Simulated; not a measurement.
# Collinear magnetic orders of GdNi, part 2 of 2

Wanted: the moments of GdNi and the energy of each order that was tried.

Plane-wave spin-polarised DFT; first run at PBEsol with U = 6 eV on Gd f; each input names its own settings.

So far. Step 2 (Order 1, typed as ferro ++++): The run ends ferromagnetic, with moments up to 7.12 μB; some typed moments fell under 0.15 μB. Step 3 (Start 2: antiferro +−−+): The run ends antiferromagnetic, with moments up to 7.07 μB; some typed moments fell under 0.15 μB, 7.77 meV an atom above the first run in free energy.

## Step 4: Start 3: antiferro q=(0,1/2,0) +−−+−++−

Level of this step: PBEsol with U = 6 eV on Gd f; plane-wave spin-polarised DFT, collinear, default PAW files, self-consistent single point.

Wavevectors q are in fractions of the reciprocal vectors of the first cell as typed.

This order needs a doubled cell of 8 atoms.

input.yaml

```yaml
crystal:
  lattice:
    - [1.889, -5.1825, 0.0]
    - [3.778, 10.365, 0.0]
    - [0.0, 0.0, 4.221]
  atoms:
    - { symbol: Gd, position: [0.86, 0.07, 0.25], spin: 7.0 }
    - { symbol: Gd, position: [0.86, 0.57, 0.25], spin: -7.0 }
    - { symbol: Gd, position: [0.14, 0.43, 0.75], spin: -7.0 }
    - { symbol: Gd, position: [0.14, 0.93, 0.75], spin: 7.0 }
    - { symbol: Ni, position: [0.572, 0.214, 0.25], spin: -1.0 }
    - { symbol: Ni, position: [0.572, 0.714, 0.25], spin: 1.0 }
    - { symbol: Ni, position: [0.428, 0.286, 0.75], spin: 1.0 }
    - { symbol: Ni, position: [0.428, 0.786, 0.75], spin: -1.0 }
magnetization:
  spin_polarized: true
kpoints:
  mp_grid: { grid: [10, 5, 8] }
hamiltonian:
  xc: pbesol
  hubbard: { sites: [{ species: Gd, l: f, u_eff: 6.0 }] }
scf:
  occupations: { method: fermi_dirac, width: 0.15 }
checkpoint:
  write: ground.run
  compress: false
  write_wavefunctions: false
  write_every: 100000
```

Started as:

```console
$ dft run input.yaml --threads 2 --pin off --max-ram 5120MiB --backend cpu --events-out ev --progress --plain --runs-dir out
```

Numbers of over 12 decimals in the logs are rounded to 6 here.

Log:

```text
Gd: projections on atomic orbitals take those of the free atom [Kr 4d10] 4f7 5s2 5p6 5d1 6s2, of charge +0.00 (hamiltonian.pseudopotentials.projection_atoms); the dataset's partial waves leave at most 2.5e-4 of an orbital's norm unspanned inside its sphere
Ni: projections on atomic orbitals take those of the free atom [Ne] 3s2 3p6 3d8 4s2, of charge +0.00 (hamiltonian.pseudopotentials.projection_atoms); the dataset's partial waves leave at most 1.6e-6 of an orbital's norm unspanned inside its sphere
[...]
SCF iter   9: F=—  HF=-60134.287237 eV  |F-HF|=—  |Δ(HF+E_count)|=   1.52e-3  Δρ=5.37e-4 (↑5.37e-4 ↓2.55e-4)  dr2=6.50e-4  dr2_m=1.07e-4  M=0.000 μB ∫|m|=29.305 μB  β_m=0.79  ethr=3.30e-6  ⟨swp⟩=2.0  Hψ=33901  notcnv=0
SCF iter  10: F=—  HF=-60134.287245 eV  |F-HF|=—  |Δ(HF+E_count)|=   8.62e-6  Δρ=1.81e-4 (↑1.81e-4 ↓1.77e-4)  dr2=2.34e-4  dr2_m=2.06e-6  M=0.000 μB ∫|m|=29.297 μB  β_m=0.83  ethr=4.51e-7  ⟨swp⟩=2.5  Hψ=42513  notcnv=0
Initial density: handed on by an earlier stage of this run
Starting moments: Σ|m| = 4 μB on 4 of 8 sites; this step starts from the density that it was given
```

Wall time 4.9 min (2 threads of Arm Neoverse V2, shared host); peak memory 3.5 GiB.

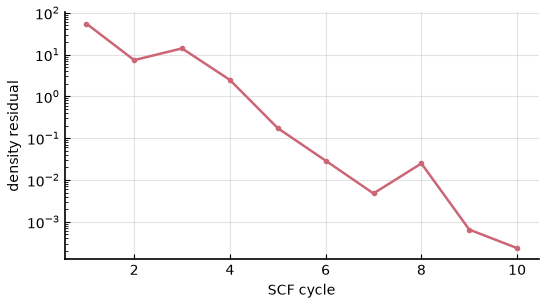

Residual by cycle in this run.

The run was cut off at its time limit.

After 10 cycles the residual stands at 2.3e-4.

## Step 5: Run 4 (antiferro q=(0,0,1/2) +−+−+−−+)

The cell is doubled to 8 atoms to hold this order.

input.yaml, the sections that differ from step 4:

```yaml
crystal:
  lattice:
    - [1.889, -5.1825, 0.0]
    - [1.889, 5.1825, 0.0]
    - [0.0, 0.0, 8.442]
  atoms:
    - { symbol: Gd, position: [0.86, 0.14, 0.125], spin: 7.0 }
    - { symbol: Gd, position: [0.86, 0.14, 0.625], spin: -7.0 }
    - { symbol: Gd, position: [0.14, 0.86, 0.375], spin: 7.0 }
    - { symbol: Gd, position: [0.14, 0.86, 0.875], spin: -7.0 }
    - { symbol: Ni, position: [0.572, 0.428, 0.125], spin: 1.0 }
    - { symbol: Ni, position: [0.572, 0.428, 0.625], spin: -1.0 }
    - { symbol: Ni, position: [0.428, 0.572, 0.375], spin: -1.0 }
    - { symbol: Ni, position: [0.428, 0.572, 0.875], spin: 1.0 }
kpoints:
  mp_grid: { grid: [10, 10, 4] }
# magnetization, hamiltonian, scf, checkpoint: as in step 4
```

Log:

```text
Gd: projections on atomic orbitals take those of the free atom [Kr 4d10] 4f7 5s2 5p6 5d1 6s2, of charge +0.00 (hamiltonian.pseudopotentials.projection_atoms); the dataset's partial waves leave at most 2.5e-4 of an orbital's norm unspanned inside its sphere
Ni: projections on atomic orbitals take those of the free atom [Ne] 3s2 3p6 3d8 4s2, of charge +0.00 (hamiltonian.pseudopotentials.projection_atoms); the dataset's partial waves leave at most 1.6e-6 of an orbital's norm unspanned inside its sphere
[...]
SCF iter   8: F=—  HF=-60134.296610 eV  |F-HF|=—  |Δ(HF+E_count)|=   1.32e-2  Δρ=1.88e-3 (↑1.87e-3 ↓1.88e-3)  dr2=1.38e-2  dr2_m=1.32e-3  M=0.000 μB ∫|m|=29.378 μB  β_m=0.79  ethr=1.49e-4  ⟨swp⟩=1.0  Hψ=25272  notcnv=0
SCF iter   9: F=—  HF=-60134.297329 eV  |F-HF|=—  |Δ(HF+E_count)|=   7.19e-4  Δρ=5.79e-4 (↑5.79e-4 ↓3.55e-4)  dr2=7.28e-4  dr2_m=1.64e-4  M=-0.000 μB ∫|m|=29.401 μB  β_m=0.90  ethr=9.58e-6  ⟨swp⟩=1.2  Hψ=27159  notcnv=0
Error: SIGTERM received: cancelled by the caller after 9 completed SCF iterations
```

The job ended after 4.7 min (2 threads; peak memory 3.6 GiB).

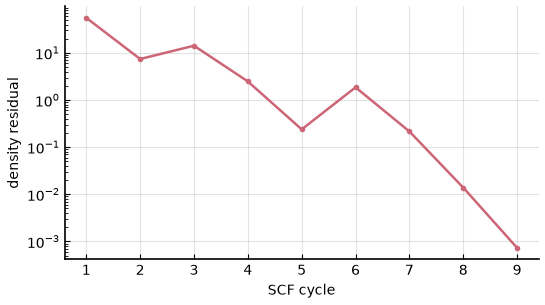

Residual by cycle in this run.

The run was cut off at its time limit.

After 9 cycles the residual stands at 7.3e-4.

The program's message: “Error: SIGTERM received: cancelled by the caller after 9 completed SCF iterations”

## Step 6: Start 5: antiferro q=(1/2,1/2,1/2) +−+−+−−+

The cell is doubled to 8 atoms to hold this order.

input.yaml, the sections that differ from step 5:

```yaml
crystal:
  lattice:
    - [3.778, -10.365, 0.0]
    - [3.778, 0.0, 0.0]
    - [1.889, -5.1825, 4.221]
  atoms:
    - { symbol: Gd, position: [0.235, 0.14, 0.25], spin: 7.0 }
    - { symbol: Gd, position: [0.735, 0.14, 0.25], spin: -7.0 }
    - { symbol: Gd, position: [0.265, 0.86, 0.75], spin: 7.0 }
    - { symbol: Gd, position: [0.765, 0.86, 0.75], spin: -7.0 }
    - { symbol: Ni, position: [0.947, 0.428, 0.25], spin: 1.0 }
    - { symbol: Ni, position: [0.447, 0.428, 0.25], spin: -1.0 }
    - { symbol: Ni, position: [0.553, 0.572, 0.75], spin: -1.0 }
    - { symbol: Ni, position: [0.053, 0.572, 0.75], spin: 1.0 }
kpoints:
  mp_grid: { grid: [5, 10, 10] }
# magnetization, hamiltonian, scf, checkpoint: as in step 5
```

Log:

```text
Gd: projections on atomic orbitals take those of the free atom [Kr 4d10] 4f7 5s2 5p6 5d1 6s2, of charge +0.00 (hamiltonian.pseudopotentials.projection_atoms); the dataset's partial waves leave at most 2.5e-4 of an orbital's norm unspanned inside its sphere
Ni: projections on atomic orbitals take those of the free atom [Ne] 3s2 3p6 3d8 4s2, of charge +0.00 (hamiltonian.pseudopotentials.projection_atoms); the dataset's partial waves leave at most 1.6e-6 of an orbital's norm unspanned inside its sphere
[...]
SCF iter   5: F=—  HF=-60134.277918 eV  |F-HF|=—  |Δ(HF+E_count)|=   6.55e-1  Δρ=7.80e-3 (↑7.78e-3 ↓7.80e-3)  dr2=2.00e-1  dr2_m=2.70e-2  M=-0.000 μB ∫|m|=29.297 μB  β_m=0.65  ethr=1.73e-3  ⟨swp⟩=3.1  Hψ=64830  notcnv=0
SCF iter   6: F=—  HF=-60134.294896 eV  |F-HF|=—  |Δ(HF+E_count)|=   1.70e-2  Δρ=3.91e-3 (↑3.91e-3 ↓3.65e-3)  dr2=4.75e-2  dr2_m=8.51e-3  M=0.000 μB ∫|m|=29.262 μB  β_m=0.82  ethr=1.39e-4  ⟨swp⟩=2.0  Hψ=59234  notcnv=0
Error: SIGTERM received: cancelled by the caller after 6 completed SCF iterations
```

The job ended after 4.8 min (2 threads; peak memory 3.5 GiB).

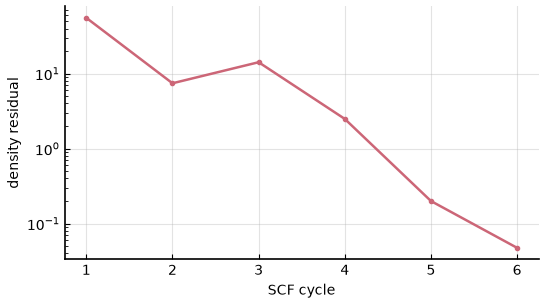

Residual by cycle in this run.

The run was cut off at its time limit.

After 6 cycles the residual stands at 0.048.

The program's message: “Error: SIGTERM received: cancelled by the caller after 6 completed SCF iterations”

## Step 7: Ranking

Lowest of the starts tried; no proof of the ground state; magnetic atoms are those with over 0.25 μB in the lowest state with moments; «order kept» is no where a typed moment turned over or fell under 0.15 μB. Ranking, by row:

```tsv
typed order	final state	order kept	energy over the lowest (meV an atom)	energy (meV a magnetic atom)	largest moment (μB)	net moment (μB a cell)	atoms
ferro ++++	ferromagnetic	no	0	0	7.12	14.62	4
antiferro +--+	antiferromagnetic	no	7.774	15.55	7.071	0	4
```

## Step 8: Outcome

- lowest state found: ferromagnetic (typed ferro ++++)
- largest site moment in that state: 7.12 μB
- net moment a cell in that state: 14.6 μB
- next state: antiferromagnetic, 15.5 meV a magnetic atom higher

What this shows: Of the runs that finished, the ferromagnetic state from the start «ferro ++++» lies lowest, with moments up to 7.12 μB, 16 meV a magnetic atom below the next, an antiferromagnetic state. Not in the ranking, since the run did not finish: «antiferro q=(0,1/2,0) +−−+−++−», «antiferro q=(0,0,1/2) +−+−+−−+» and «antiferro q=(1/2,1/2,1/2) +−+−+−−+».

What this leaves open: Only free energies at a smearing of 0.15 eV are compared; with states at the Fermi level the differences shift at zero width. Only 2 distinct collinear end states were compared; further patterns, canted and longer-period orders are not in the ranking. The cell is a database entry; whether it is the phase that this substance takes at low temperature was not checked, so the results belong to this structure alone. The 4f shell is half filled, so it carries no orbital moment to first order.

[Logs and program files are shortened in this print: banners, set-up blocks, solver, clock and traceback lines can be left out without a mark of their own.]

[Logs are printed without paths, hosts, clocks, repeated set-up lines and the standing remarks that a program may print on its own settings, such as how far it seeks lower states.]

[Hosts, paths, dates, database ids (printed as entryN), source tags and the programs' standing remarks are cut or masked in the printed files.]

[Where a cell is said to come from a database of computed structures, the database is the Materials Project.]
